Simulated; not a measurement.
## TiTe2 (model structure) sheet: optical absorption

Aim: how much light one layer of TiTe2 (model structure) absorbs, and at which energies. The cell was made here by substitution or stacking, whether or not such a phase is known.

Main program and level: unnamed code; DFT, PBE, plane-wave PAW, default files, scalar-relativistic, independent-particle optical response without local fields.

## (1) The structure

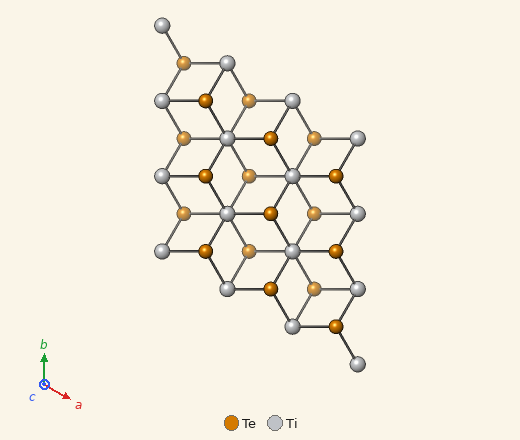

Start, viewed from above; tellurium orange, titanium light grey. 3×3×1 cells are drawn. Some periodic images of atoms are drawn too.

The cell holds 3 atoms: 2 Te and 1 Ti. Its edges and angles: a = 3.873 Å, b = 3.873 Å, c = 30.548 Å, α = 90.0°, β = 90.0°, γ = 120.0°. All Hf replaced by Ti in a single layer of HfTe2. Vacuum lies along c. The height across the vacuum is the one that the program set for its solve, not the one typed.

## (2) Relaxation

The structure was built or cut out here, so it is relaxed before any spectrum is computed.

This step: DFT, PBE, plane-wave PAW, default files, scalar-relativistic, relaxation.

The input, input.yaml:

```yaml
crystal:
  lattice:
    - [3.87289372, 0.0, 0.0]
    - [-1.93644686, 3.35402434, 0.0]
    - [0.0, 0.0, 19.47821574]
  atoms:
    - { symbol: Te, position: [0.33333333, 0.66666667, 0.41338784] }
    - { symbol: Te, position: [0.66666667, 0.33333333, 0.58661216] }
    - { symbol: Ti, position: [0.0, 0.0, 0.5] }
  periodic: [true, true, false]
kpoints:
  mp_grid: { grid: [8, 8, 1] }
scf:
  occupations: { method: fermi_dirac, width: 0.05 }
hamiltonian:
  xc: pbe
  pseudopotentials: { kind: paw }
output:
  forces: true
  stress: true
relax:
  f_tol: 0.02
  max_steps: 50
  cell: {}
```

Command:

```bash
$ dft run input.yaml --threads 4 --pin off --max-ram 8192MiB --backend cpu --events-out ev --progress --plain --runs-dir out
```

Numbers of over 12 decimals in the logs are rounded to 6 here.

The log of the run:

```text
Warning: crystal.periodic: the lattice vector that does not repeat stood 0.000° off the slab's normal, 19.478 Å along it as the deck builds it. The run solves the slab on a vector along the normal, 30.548 Å long, with every atom where it was (on the deck's vector they left 16.10 Å outside them, and the widest stretch free of ions among them is 1.69 Å). A fractional position that the run reports is one of the run's ce [...]
crystal.periodic: the lattice vector that does not repeat stood 0.000° off the slab's normal, 19.478 Å along it as the deck builds it. The run solves the slab on a vector along the normal, 30.548 Å long, with every atom where it was (on the deck's vector they left 16.10 Å outside them, and the widest stretch free of ions among them is 1.69 Å). A fractional position that the run reports is one of the run's cell, which [...]
Engine: dft, x86_64-unknown-linux-gnu
Pseudopotentials: kind: paw
Pseudopotential: Te, paw, valence charge 16, recommended cutoff 420 eV (normal), Te.paw
Pseudopotential: Ti, paw, valence charge 12, recommended cutoff 420 eV (normal), Ti.paw
Functional definition: PBE
  parameter kappa = 0.804
  parameter beta = 0.066725
  exchange = pbe_x(kappa = kappa, mu = beta*pi^2/3)
  correlation = pbe_c(beta = beta)
Crystal: 3 atoms, lattice volume = 396.814 Å³
Basis set: ecut = 420 eV, 7867 PW (Γ), exchange–correlation on 54×54×432 points (8 copies of the dense FFT grid, shifted against one another)
Bands: 27, of which v1, the nominal top of the filled ones, is band 22 counted from 1 (21 counted from 0)
Symmetry: 12 space group operations
Space group: P-3m1 (ITA 164), of the structure as read, at distance tolerance 7.3e-5 Å
k-points: 10 of 64
Non-local potential: Te, projectors of the file, l = 0: 2, l = 1: 2, l = 2: 2, l = 3: 2
Non-local potential: Ti, projectors of the file, l = 0: 3, l = 1: 2, l = 2: 3, l = 3: 1
PAW form: soft (Blöchl's): semilocal exchange-correlation on the pseudo side does not see the compensation charge
PAW one-centre angular grid: Te, 590 points (default); XC on 64 Gauss nodes
PAW one-centre angular grid: Ti, 590 points (default); XC on 64 Gauss nodes
Initial density: superposition of atomic densities (neutral atoms: chi_scale 0, normalization atom), corrected by the library's trained network
Initial wavefunctions: pseudopotential atomic-orbital guess
Functional: x = pbe(κ = 0.804, μ = 0.219515), c = pbe(β = 0.066725)
SCF iter   1: F=—  HF=-16461.626888 eV  |F-HF|=—  |Δ(HF+E_count)|=         —  Δρ=2.25e-3  dr2=4.34e-2  ethr=1.77e-3  ⟨swp⟩=12.6  Hψ=1671  notcnv=0
preconditioner: auto → LDOS  [metal: Δε(μ)=0.125 eV  Ē_g=5.969 eV  σ=0.050 eV  W_gap=0.47  n_scr=36 (ndim 8)  ℏωp=7.5 eV  f_vac=0.756  D(μ)=1.43/eV (n_scr^D=6)  β→1.0]
SCF iter   2: F=—  HF=-16461.627654 eV  |F-HF|=—  |Δ(HF+E_count)|=   7.67e-4  Δρ=2.68e-3  dr2=6.75e-2  ethr=9.86e-5  ⟨swp⟩=4.1  Hψ=762  notcnv=0
SCF iter   3: F=—  HF=-16461.621764 eV  |F-HF|=—  |Δ(HF+E_count)|=   5.89e-3  Δρ=3.70e-4  dr2=1.41e-3  ethr=9.86e-5  ⟨swp⟩=2.3  Hψ=356  notcnv=0
SCF iter   4: F=—  HF=-16461.621732 eV  |F-HF|=—  |Δ(HF+E_count)|=   3.27e-5  Δρ=1.31e-4  dr2=9.03e-5  ethr=3.20e-6  ⟨swp⟩=3.5  Hψ=539  notcnv=0
SCF iter   5: F=—  HF=-16461.621733 eV  |F-HF|=—  |Δ(HF+E_count)|=   1.10e-6  Δρ=3.15e-5  dr2=4.31e-6  ethr=2.05e-7  ⟨swp⟩=3.0  Hψ=556  notcnv=0
SCF iter   6: F=—  HF=-16461.621735 eV  |F-HF|=—  |Δ(HF+E_count)|=   2.27e-6  Δρ=1.16e-5  dr2=9.93e-7  ethr=9.79e-9  ⟨swp⟩=3.1  Hψ=583  notcnv=0
SCF iter   7: F=—  HF=-16461.621735 eV  |F-HF|=—  |Δ(HF+E_count)|=   5.12e-7  Δρ=4.65e-6  dr2=1.84e-7  ethr=2.26e-9  ⟨swp⟩=3.7  Hψ=612  notcnv=0
SCF iter   8: F=-16461.621736 eV  HF=-16461.621736 eV  |F-HF|=4.07e-8  |Δ(HF+E_count)|=   2.78e-7  Δρ=1.17e-6  dr2=1.03e-8  ethr=2.27e-10  ⟨swp⟩=6.0  Hψ=1086  notcnv=0
SCF 1 converged in 8 iterations: F = -16461.621736 eV  dr2 = 1.03e-8
  greatest PAW one-centre occupation: 0.999 electrons in one spin orbital (limit 2), on the Ti atom at site 2 (counted from 0), in its partial waves of l = 0
relax step   1: F+E_penalty+E_count = -16461.62173573 eV  Δ(F+E_penalty+E_count) = +0.000e0 eV  max|allowed force component| = 6.911e-4 eV/Å  Δτ_max = 0.0000 Å  P = -1.477 N/m  Ω = 396.814 Å³  fix = [c, alpha, beta]  reactions: c +0.000 N/m  (8 SCF iters, dr2 threshold 1.00e-7 eV, accepted)
Crystal: 3 atoms, lattice volume = 381.826 Å³
Basis set: ecut = 420 eV, 7483 PW (Γ), exchange–correlation on 54×54×432 points (8 copies of the dense FFT grid, shifted against one another)
Initial density: handed on by an earlier stage of this run
Initial wavefunctions: those handed on with the density
iter 1 solved again at ethr=6.65e-5 eV; its pass at ethr=3.10e-3 eV (dr2=2.92e-2 eV) is discarded
SCF iter   1: F=—  HF=-16461.657375 eV  |F-HF|=—  |Δ(HF+E_count)|=         —  Δρ=1.67e-3  dr2=3.00e-2  ethr=6.65e-5  ⟨swp⟩=2.5  Hψ=1911  notcnv=0
preconditioner: auto → LDOS  [metal: Δε(μ)=0.062 eV  Ē_g=5.999 eV  σ=0.050 eV  W_gap=0.28  n_scr=18 (ndim 8)  ℏωp=7.6 eV  f_vac=0.750  D(μ)=2.27/eV (n_scr^D=10)  β→1.0]
SCF iter   2: F=—  HF=-16461.656333 eV  |F-HF|=—  |Δ(HF+E_count)|=   1.04e-3  Δρ=1.07e-3  dr2=1.76e-2  ethr=6.65e-5  ⟨swp⟩=3.6  Hψ=559  notcnv=0
SCF iter   3: F=—  HF=-16461.654530 eV  |F-HF|=—  |Δ(HF+E_count)|=   1.80e-3  Δρ=2.51e-4  dr2=6.33e-4  ethr=3.99e-5  ⟨swp⟩=3.4  Hψ=540  notcnv=0
SCF iter   4: F=—  HF=-16461.654446 eV  |F-HF|=—  |Δ(HF+E_count)|=   8.34e-5  Δρ=9.55e-5  dr2=4.48e-5  ethr=1.44e-6  ⟨swp⟩=3.1  Hψ=527  notcnv=0
SCF iter   5: F=—  HF=-16461.654473 eV  |F-HF|=—  |Δ(HF+E_count)|=   2.69e-5  Δρ=1.69e-5  dr2=8.06e-7  ethr=1.02e-7  ⟨swp⟩=3.2  Hψ=561  notcnv=0
SCF iter   6: F=-16461.654475 eV  HF=-16461.654475 eV  |F-HF|=6.17e-8  |Δ(HF+E_count)|=   2.09e-6  Δρ=5.62e-6  dr2=1.52e-7  ethr=6.82e-10  ⟨swp⟩=7.2  Hψ=1217  notcnv=0
SCF 2 converged in 6 iterations: F = -16461.654475 eV  dr2 = 1.52e-7
relax step   2: F+E_penalty+E_count = -16461.65447544 eV  Δ(F+E_penalty+E_count) = -3.274e-2 eV  max|allowed force component| = 4.814e-2 eV/Å  Δτ_max = 0.0423 Å  P = -0.770 N/m  Ω = 381.826 Å³  energy of the carried Pulay correction = +4.459e-4 eV  fix = [c, alpha, beta]  reactions: c -0.000 N/m  (6 SCF iters, dr2 threshold 3.00e-7 eV, accepted)
Crystal: 3 atoms, lattice volume = 368.486 Å³
Basis set: ecut = 420 eV, 7291 PW (Γ), exchange–correlation on 54×54×432 points (8 copies of the dense FFT grid, shifted against one another)
iter 1 solved again at ethr=1.97e-4 eV; its pass at ethr=3.10e-3 eV (dr2=8.66e-2 eV) is discarded
SCF iter   1: F=—  HF=-16461.659794 eV  |F-HF|=—  |Δ(HF+E_count)|=         —  Δρ=2.67e-3  dr2=8.70e-2  ethr=1.97e-4  ⟨swp⟩=2.1  Hψ=1963  notcnv=0
preconditioner: auto → LDOS  [metal: Δε(μ)=0.070 eV  Ē_g=6.143 eV  σ=0.050 eV  W_gap=0.33  n_scr=18 (ndim 8)  ℏωp=7.7 eV  f_vac=0.751  D(μ)=1.94/eV (n_scr^D=8)  β→1.0]
SCF iter   2: F=—  HF=-16461.656742 eV  |F-HF|=—  |Δ(HF+E_count)|=   3.05e-3  Δρ=2.08e-3  dr2=5.91e-2  ethr=1.97e-4  ⟨swp⟩=3.4  Hψ=493  notcnv=0
SCF iter   3: F=—  HF=-16461.651073 eV  |F-HF|=—  |Δ(HF+E_count)|=   5.67e-3  Δρ=2.57e-4  dr2=2.25e-4  ethr=1.34e-4  ⟨swp⟩=2.8  Hψ=410  notcnv=0
SCF iter   4: F=—  HF=-16461.650963 eV  |F-HF|=—  |Δ(HF+E_count)|=   1.10e-4  Δρ=1.41e-4  dr2=1.64e-4  ethr=5.11e-7  ⟨swp⟩=4.2  Hψ=654  notcnv=0
SCF iter   5: F=—  HF=-16461.650943 eV  |F-HF|=—  |Δ(HF+E_count)|=   1.97e-5  Δρ=5.09e-5  dr2=3.16e-5  ethr=3.73e-7  ⟨swp⟩=2.4  Hψ=365  notcnv=0
SCF iter   6: F=—  HF=-16461.650941 eV  |F-HF|=—  |Δ(HF+E_count)|=   2.41e-6  Δρ=1.00e-5  dr2=6.66e-7  ethr=7.19e-8  ⟨swp⟩=3.7  Hψ=537  notcnv=0
SCF iter   7: F=-16461.650941 eV  HF=-16461.650941 eV  |F-HF|=8.16e-8  |Δ(HF+E_count)|=   3.56e-7  Δρ=2.83e-6  dr2=1.14e-7  ethr=6.82e-10  ⟨swp⟩=7.5  Hψ=1218  notcnv=0
SCF 3 converged in 7 iterations: F = -16461.650941 eV  dr2 = 1.14e-7
relax step   3: F+E_penalty+E_count = -16461.65094122 eV  Δ(F+E_penalty+E_count) = +3.534e-3 eV  max|allowed force component| = 3.078e-1 eV/Å  Δτ_max = 0.0098 Å  P = +0.932 N/m  Ω = 368.486 Å³  energy of the carried Pulay correction = +8.574e-4 eV  fix = [c, alpha, beta]  (7 SCF iters, dr2 threshold 3.00e-7 eV, rejected (line search))
[...]
relax step   4: F+E_penalty+E_count = -16461.66112858 eV  Δ(F+E_penalty+E_count) = -6.653e-3 eV  max|allowed force component| = 1.104e-2 eV/Å  Δτ_max = 0.0112 Å  P = -0.298 N/m  Ω = 375.343 Å³  energy of the carried Pulay correction = +6.441e-4 eV  fix = [c, alpha, beta]  reactions: c +0.000 N/m  (9 SCF iters, accepted)
[...]
relax step   5: F+E_penalty+E_count = -16461.66242737 eV  Δ(F+E_penalty+E_count) = -1.299e-3 eV  max|allowed force component| = 4.355e-3 eV/Å  Δτ_max = 0.0100 Å  P = +0.020 N/m  Ω = 370.829 Å³  energy of the carried Pulay correction = +7.841e-4 eV  fix = [c, alpha, beta]  reactions: c +0.000 N/m  (7 SCF iters, dr2 threshold 1.24e-7 eV, accepted)
Initial wavefunctions: pseudopotential atomic-orbital guess (no wavefunctions were taken with the density)
iter 1 solved again at ethr=6.02e-7 eV; its pass at ethr=3.10e-3 eV (dr2=2.65e-4 eV) is discarded
SCF iter   1: F=—  HF=-16461.661554 eV  |F-HF|=—  |Δ(HF+E_count)|=         —  Δρ=3.13e-5  dr2=4.92e-7  ethr=6.02e-7  ⟨swp⟩=5.0  Hψ=2652  notcnv=0
eigensolver tolerance schedule: the retry pair's looser diagonalisation over-reported the residual by 537.43 of it (diagonalisation noise at 0.12 of the residual, at the tolerance the schedule requests for it); recorded, not acted on — ethr = c·dr2/N_el stays at c = 1.0e-1
preconditioner: auto → LDOS  [metal: Δε(μ)=0.093 eV  Ē_g=6.116 eV  σ=0.050 eV  W_gap=0.42  n_scr=18 (ndim 8)  ℏωp=7.7 eV  f_vac=0.750  D(μ)=1.76/eV (n_scr^D=8)  β→1.0]
SCF iter   2: F=—  HF=-16461.661599 eV  |F-HF|=—  |Δ(HF+E_count)|=   4.55e-5  Δρ=9.64e-6  dr2=2.66e-7  ethr=1.12e-9  ⟨swp⟩=4.2  Hψ=697  notcnv=0
SCF iter   3: F=—  HF=-16461.661599 eV  |F-HF|=—  |Δ(HF+E_count)|=   2.04e-7  Δρ=1.99e-6  dr2=1.17e-8  ethr=6.04e-10  ⟨swp⟩=2.8  Hψ=546  notcnv=0
SCF iter   4: F=—  HF=-16461.661599 eV  |F-HF|=—  |Δ(HF+E_count)|=   3.98e-8  Δρ=5.21e-7  dr2=1.82e-9  ethr=2.65e-11  ⟨swp⟩=3.3  Hψ=589  notcnv=0
SCF iter   5: F=—  HF=-16461.661599 eV  |F-HF|=—  |Δ(HF+E_count)|=   8.73e-9  Δρ=1.65e-7  dr2=2.76e-10  ethr=4.14e-12  ⟨swp⟩=3.5  Hψ=592  notcnv=0
SCF iter   6: F=—  HF=-16461.661599 eV  |F-HF|=—  |Δ(HF+E_count)|=   1.87e-9  Δρ=6.98e-8  dr2=2.56e-11  ethr=1.00e-12  ⟨swp⟩=2.4  Hψ=373  notcnv=0
SCF iter   7: F=-16461.661599 eV  HF=-16461.661599 eV  |F-HF|=1.02e-10  |Δ(HF+E_count)|=  6.84e-10  Δρ=1.15e-8  dr2=4.09e-13  ethr=1.00e-12  ⟨swp⟩=8.9  Hψ=1418  notcnv=0
SCF 6 converged in 7 iterations: F = -16461.661599 eV  dr2 = 4.09e-13
relax step   6: F+E_penalty+E_count = -16461.66159912 eV  Δ(F+E_penalty+E_count) = +8.283e-4 eV  max|allowed force component| = 4.179e-3 eV/Å  Δτ_max = 0.0000 Å  P = +0.021 N/m  Ω = 370.829 Å³  fix = [c, alpha, beta]  reactions: c +0.000 N/m  stress off target by 2.10e-2 N/m on what of the cell is left free  SCF on the basis re-selected at this cell (its energy is not comparable with the rows above)  (7 SCF iters)
basis re-selected at this cell: Δ(F+E_penalty+E_count) = +8.283e-4 eV, ΔP = +0.001 N/m vs the last step (what re-selecting the basis moved, of the pressure what is left beyond the Pulay correction that the steps carried, after the strain that the cell walked since its last selection, with what the two solves' SCF thresholds leave and, on support functions, any second-order correction that the steps lacked; it is no m [...]
SCF converged after 7 iterations
Free energy (F): -16461.661599 eV
Harris-Foulkes:  -16461.661599 eV  (|F-HF|=1.02e-10)
Internal energy: -16461.647943 eV  (E = F + TS)
E sigma→0 (E₀):  -16461.654771 eV
Entropy (-TS):   -0.013656 eV (-4.552 meV/atom)
Fermi energy:    -4.871734 eV
--- Per-component energies (eV) ---
  E_band       = -1328.511238
  E_kinetic    = 632.118304
  E_local      = -87343.820028  (includes V_loc(G=0)·N_el)
  E_nonlocal   = -612.128869
  E_hartree    = 43628.153422
  E_xc         = -345.946894
  E_vxc        = -330.047711  (∫ρ·V_xc dr)
  E_paw        = -10372.410412  (= ΣΔE_a)
  E_vpaw       = -930.939630  (= ΣTr[D̂ρ^β])
  E_aug_tail   = -0.000225  (compensation charges beyond the density's cutoff)
  E_ewald      = 37952.386759
  E_smearing   = -0.013656  (= −TS)
  E_closure    = -0.000000  (closes the sum)
  Σ components = -16461.661599   (vs F -16461.661599, Δ=0.00e0)
--- Forces (eV/Å), atoms counted from 1 ---
  atom   1  Te    -0.00000000    -0.00000000     0.00417856
  atom   2  Te     0.00000000     0.00000000    -0.00417856
  atom   3  Ti    -0.00000000     0.00000000     0.00000000
  max |Σ_I F_I| component: 1.73e-18 eV/Å
--- 2D stress c σ (N/m, compression-positive) ---
        0.021037      -0.000000      -0.000000
       -0.000000       0.021037       0.000000
       -0.000000       0.000000       0.000000
  P = ½ c Tr σ = 0.0210 N/m
--- Relaxed structure (5 steps of the walk, 4 accepted, 1 SCFs on fresh bases) ---
  F+E_penalty+E_count = -16461.66159912 eV   max|allowed force component| = 4.179e-3 eV/Å   (the final SCF, on the basis selected at the relaxed cell)
  cell:  # Å, volume = 370.8287 Å³
    - [3.743937, 0.0, 0]
    - [-1.871968, 3.242344, 0]
    - [0, 0, 30.548201]
  atoms:
    - { symbol: Te, position: [0.333333, 0.666667, 0.261505] }
    - { symbol: Te, position: [0.666667, 0.333333, 0.376117] }
    - { symbol: Ti, position: [0, 0, 0.318811] }
```

Elapsed: 23 s, on 4 threads of Intel Xeon Platinum 8259CL at 2.50GHz (Skylake/Cascade Lake), shared host; peak memory 0.81 GiB.

With the open boundary the program solves in a cell lengthened to 30.5 Å along the normal; volumes below are of that cell.

The steps of the relaxation:

| step | energy less that of the first step (eV) | largest force component (eV/Å) | volume (Å³) |
| --- | --- | --- | --- |
| 1 | 0.0000 | 0.0007 | 396.81 |
| 2 | -0.0327 | 0.0481 | 381.83 |
| 3 | -0.0292 | 0.3078 | 368.49 |
| 4 | -0.0394 | 0.0110 | 375.34 |
| 5 | -0.0407 | 0.0044 | 370.83 |
| 6* | -0.0399 | 0.0042 | 370.83 |

Relaxation steps marked * repeat the geometry before them on a plane-wave basis chosen anew for their cell, so energy and pressure can jump there. Relaxation step 3 was tried and not accepted.

The run keeps the 12 symmetry operations that it works with, so distortions that break them were not tested.

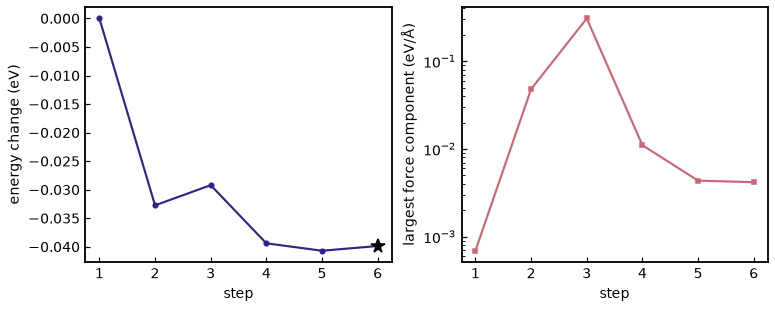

Energy and largest force along the relaxation. Stars mark steps on a basis chosen anew.

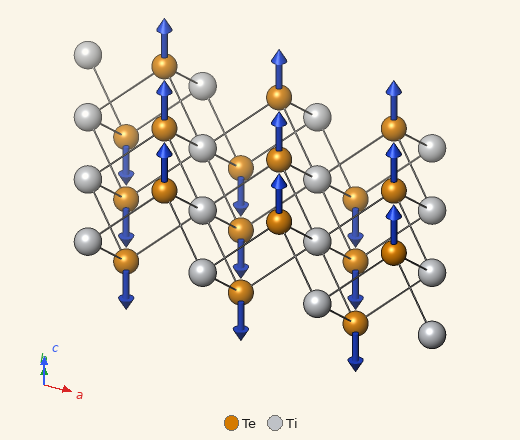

Displacements in the relaxation, exaggerated, measured against the changing cell; the longest in the cell stands for 0.06 Å. 3×3×1 cells are drawn. Some periodic images of atoms are drawn too.

```csv
cell as run,before,after,change
a (Å),3.873,3.744,-3.3 %
b (Å),3.873,3.744,-3.3 %
```

The atoms that moved most (Å, along periodic axes as changes of fractional coordinates times the final cell, across vacuum about the mean position):

```
atom     dx     dy      dz  length
 Te1  0.000  0.000  -0.064   0.064
 Te2  0.000  0.000   0.064   0.064
```

Final coordinates:

```
Te Ti
1.0
     3.74394    0.00000    0.00000
    -1.87197    3.24234    0.00000
     0.00000    0.00000   30.54820
Te Ti
2 1
Direct
  0.33333 0.66667 0.26150
  0.66667 0.33333 0.37612
  0.00000 0.00000 0.31881
```

The relaxation ends with a largest force component of 0.0042 eV/Å.

(Continued in part 2 of 2.)

[Logs are printed without paths, hosts, clocks, repeated set-up lines and the standing remarks that a program may print on its own settings, such as how far it seeks lower states.]

[Hosts, paths, dates, database ids (printed as entryN), source tags and the programs' standing remarks are cut or masked in the printed files.]
